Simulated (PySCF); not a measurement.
Single-point calculation of SiNH₅O₃

SiNH₅O₃, computed with RPA (PBE)/cc-pVDZ, RKS (PySCF 2.14.0).

The geometry comes from this level: PBE0-D4/def2-TZVP.

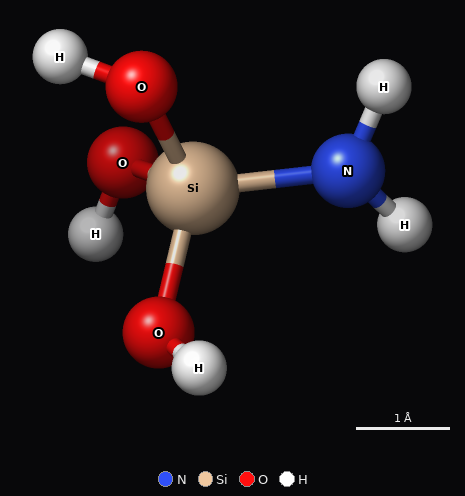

**Figure 1.** The input geometry (ball-and-stick view, seen at a tilt). Bond lengths as drawn: H–N 1.01 Å, H–O 0.96 Å, N–Si 1.70 Å and O–Si 1.63 to 1.64 Å.

**Summary**

```json
{"quantity": "outcome", "value": "converged"}
{"quantity": "total energy", "value": "−572.266585 hartree"}
{"quantity": "SCF energy", "value": "−572.630786 hartree"}
{"quantity": "correlation energy", "value": "−1.237779 hartree"}
{"quantity": "basis functions", "value": "99"}
{"quantity": "HOMO of the SCF reference", "value": "−5.56 eV"}
{"quantity": "LUMO of the SCF reference", "value": "0.38 eV"}
{"quantity": "hardware", "value": "1 thread of Arm Neoverse V1, 24 GiB of memory available, shared host"}
{"quantity": "wall time", "value": "49 s"}
{"quantity": "peak memory", "value": "0.14 GiB"}
```

**The input (input.py)**
```python
# N[Si](O)(O)O
from pyscf import gto, dft
from pyscf.gw.rpa import RPA

system = gto.M(
    atom='start.xyz',
    charge=0,
    basis='cc-pvdz',
    verbose=4,
    max_memory=40,
)

mf = dft.RKS(system)
mf.xc = 'pbe'
mf.max_cycle = 60
mf.grids.level = 4
mf.conv_tol = 1e-08
mf.direct_scf_tol = 1e-13
mf.kernel()

rpa = RPA(mf, frozen=9)
rpa.kernel()
e_exx = mf.to_hf().energy_tot(mf.make_rdm1())
e_tot = e_exx + rpa.e_corr
print(f'total energy: {e_tot:.8f} hartree')
```

**File start.xyz**
```
10

N      1.056200    -1.087000     0.091200
Si    -0.160100     0.094500     0.023300
O     -0.099900     1.343300     1.085400
O     -1.526100    -0.744100     0.341400
O     -0.097400     0.839200    -1.438300
H      0.975700    -1.846500     0.746400
H      2.016600    -0.859800    -0.102600
H      0.175700     2.185000     0.720400
H     -2.237200    -0.236000     0.733800
H     -0.020600     0.260300    -2.198000
```

Launch command:
```bash
OMP_NUM_THREADS=1 python input.py
```

**The program's output**
```
PySCF version 2.14.0

[INPUT] num. atoms = 10
[INPUT] num. electrons = 50
[INPUT] charge = 0
[INPUT] spin (= nelec alpha-beta = 2S) = 0
[INPUT] symmetry False subgroup None
[INPUT] Mole.unit = angstrom
[INPUT] Symbol           X                Y                Z      unit          X                Y                Z       unit  Magmom
[INPUT]  1 N      1.056200000000  -1.087000000000   0.091200000000 AA    1.995928732766  -2.054132297402   0.172343022560 Bohr   0.0
[INPUT]  2 Si    -0.160100000000   0.094500000000   0.023300000000 AA   -0.302545152543   0.178579118771   0.044030618702 Bohr   0.0
[INPUT]  3 O     -0.099900000000   1.343300000000   1.085400000000 AA   -0.188783639844   2.538469103128   2.051108735603 Bohr   0.0
[INPUT]  4 O     -1.526100000000  -0.744100000000   0.341400000000 AA   -2.883911038699  -1.406145209289   0.645152498927 Bohr   0.0
[INPUT]  5 O     -0.097400000000   0.839200000000  -1.438300000000 AA   -0.184059324533   1.585858163735  -2.717993084962 Bohr   0.0
[INPUT]  6 H      0.975700000000  -1.846500000000   0.746400000000 AA    1.843805779738  -3.489379289009   1.410491579375 Bohr   0.0
[INPUT]  7 H      2.016600000000  -0.859800000000  -0.102600000000 AA    3.810821702798  -1.624786521901  -0.193885900380 Bohr   0.0
[INPUT]  8 H      0.175700000000   2.185000000000   0.720400000000 AA    0.332024880086   4.129051582175   1.361358700137 Bohr   0.0
[INPUT]  9 H     -2.237200000000  -0.236000000000   0.733800000000 AA   -4.227695285877  -0.445975365397   1.386681030206 Bohr   0.0
[INPUT] 10 H     -0.020600000000   0.260300000000  -2.198000000000 AA   -0.038928358166   0.491895710224  -4.153618021794 Bohr   0.0

nuclear repulsion = 267.924101674341
number of shells = 40
number of NR pGTOs = 180
number of NR cGTOs = 99
basis = cc-pvdz
ecp = {}

******** <class 'pyscf.dft.rks.RKS'> ********
method = RKS
initial guess = minao
damping factor = 0
level_shift factor = 0
DIIS = <class 'pyscf.scf.diis.CDIIS'>
diis_start_cycle = 1
diis_space = 8
diis_damp = 0
SCF conv_tol = 1e-08
SCF conv_tol_grad = None
SCF max_cycles = 60
direct_scf = True
direct_scf_tol = 1e-13
XC library pyscf.dft.libxc version 7.0.0
    S. Lehtola, C. Steigemann, M. J.T. Oliveira, and M. A.L. Marques.,  SoftwareX 7, 1–5 (2018)
XC functionals = pbe
    J. P. Perdew, K. Burke, and M. Ernzerhof.,  Phys. Rev. Lett. 77, 3865 (1996)
    J. P. Perdew, K. Burke, and M. Ernzerhof.,  Phys. Rev. Lett. 78, 1396 (1997)
    J. P. Perdew, K. Burke, and M. Ernzerhof.,  Phys. Rev. Lett. 77, 3865 (1996)
    J. P. Perdew, K. Burke, and M. Ernzerhof.,  Phys. Rev. Lett. 78, 1396 (1997)
radial grids:
    Treutler-Ahlrichs [JCP 102, 346 (1995); DOI:10.1063/1.469408] (M4) radial grids

becke partition: Becke, JCP 88, 2547 (1988); DOI:10.1063/1.454033
pruning grids: <function nwchem_prune>
grids dens level: 4
symmetrized grids: False
atomic radii adjust function: <function treutler_atomic_radii_adjust>
small_rho_cutoff = 0
Set gradient conv threshold to 0.0001
Initial guess from minao.
tot grids = 220120
init E= -573.199535504359
  HOMO = -0.325215666972648  LUMO = -0.0444722703882592  gap/eV = 7.63942
cycle= 1 E= -572.275810766727  delta_E= 0.924  |g|= 1.38  |ddm|=  2.9
  HOMO = -0.0522834204754443  LUMO = 0.0615107567488509  gap/eV = 3.09650
cycle= 2 E= -571.521902614  delta_E= 0.754  |g|= 2.38  |ddm|= 2.48
  HOMO = -0.188857079074477  LUMO = 0.0134131190357913  gap/eV = 5.50405
cycle= 3 E= -572.625452430307  delta_E= -1.1  |g|= 0.155  |ddm|= 1.72
  HOMO = -0.21772504075821  LUMO = 0.0121692625794152  gap/eV = 6.25574
cycle= 4 E= -572.628170142901  delta_E= -0.00272  |g|= 0.111  |ddm|= 0.189
  HOMO = -0.204733315348228  LUMO = 0.0139532687419623  gap/eV = 5.95077
cycle= 5 E= -572.630747318094  delta_E= -0.00258  |g|= 0.0129  |ddm|= 0.0768
  HOMO = -0.204343533096823  LUMO = 0.0142129675472202  gap/eV = 5.94723
cycle= 6 E= -572.630784085722  delta_E= -3.68e-05  |g|= 0.00293  |ddm|= 0.014
  HOMO = -0.204358152872319  LUMO = 0.0140437544412366  gap/eV = 5.94302
cycle= 7 E= -572.630785868557  delta_E= -1.78e-06  |g|= 0.00113  |ddm|= 0.00333
  HOMO = -0.204360485764482  LUMO = 0.0140375992266772  gap/eV = 5.94291
cycle= 8 E= -572.630786056435  delta_E= -1.88e-07  |g|= 0.000526  |ddm|= 0.001
  HOMO = -0.204369817356616  LUMO = 0.0140411845080459  gap/eV = 5.94327
cycle= 9 E= -572.630786109237  delta_E= -5.28e-08  |g|= 3.17e-05  |ddm|= 0.000372
  HOMO = -0.204371494802397  LUMO = 0.0140401582077914  gap/eV = 5.94328
cycle= 10 E= -572.630786109434  delta_E= -1.97e-10  |g|= 6.04e-06  |ddm|= 2.74e-05
  HOMO = -0.204372370187484  LUMO = 0.014039896210968  gap/eV = 5.94330
```

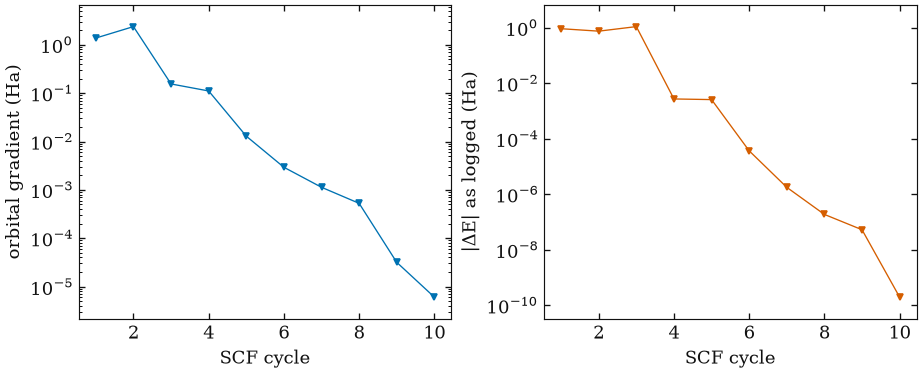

**Figure 2.** Convergence of the self-consistent field: orbital gradient and size of the energy change against the SCF cycle. The residual falls almost steadily, with no more than small rises.

```
Extra cycle  E= -572.630786109435  delta_E= -6.82e-13  |g|= 4.49e-06  |ddm|= 8.87e-06
converged SCF energy = -572.630786109435

******** <class 'pyscf.gw.rpa.RPA'> ********
method = RPA
nocc = 16  nmo = 90
frozen orbitals = 9
mem_avail = -106.94  mem_blk = 0.08  auxlen = 7

******** <class 'pyscf.df.df.DF'> ********
auxbasis = auxmol.basis = {'Si': 'cc-pvdz-ri', 'N': 'cc-pvdz-ri', 'H': 'cc-pvdz-ri', 'O': 'cc-pvdz-ri'}
Lowest orbital energy difference:  2.1841e-01
E(RPA) = -572.269359275433  E_corr = -1.23777919056916  E_hf = -571.031580084864
total energy: -572.26658514 hartree
```

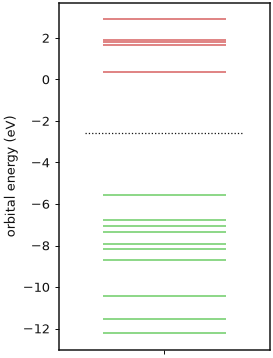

**Figure 3.** Orbital energies near the frontier (SCF reference); the dotted line parts filled from empty levels, and levels within 0.02 eV of each other stand side by side. Highest filled −5.56 eV, lowest empty 0.38 eV, 5.94 eV apart.
